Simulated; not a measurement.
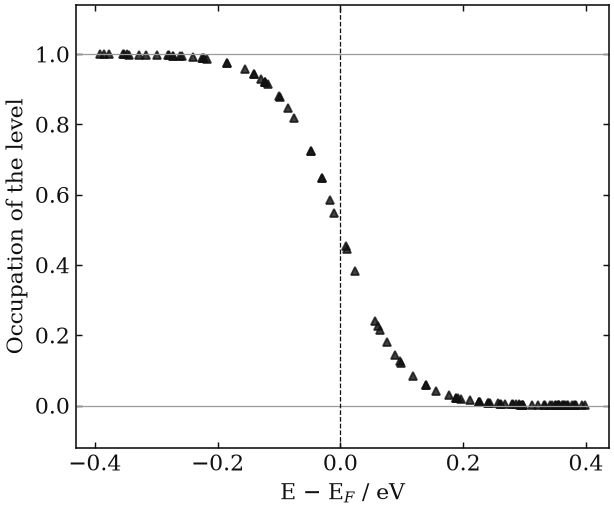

Occupations of the one-electron levels of the k mesh against their energy, from a run on YMn2, space group F-43m, 3 atoms in the cell, with the program.

**Name the smearing function and its width.**

Fermi-Dirac smearing with a width of 0.05 eV. The occupations stay between 0 and 1 and have long exponential tails; the slope at the Fermi level is 1/(4 × width).

Run time: the run behind this (3 atoms in its input) took 27 s on one thread of Arm Neoverse V2. The host was shared, so the time is rough. The program was a development build.
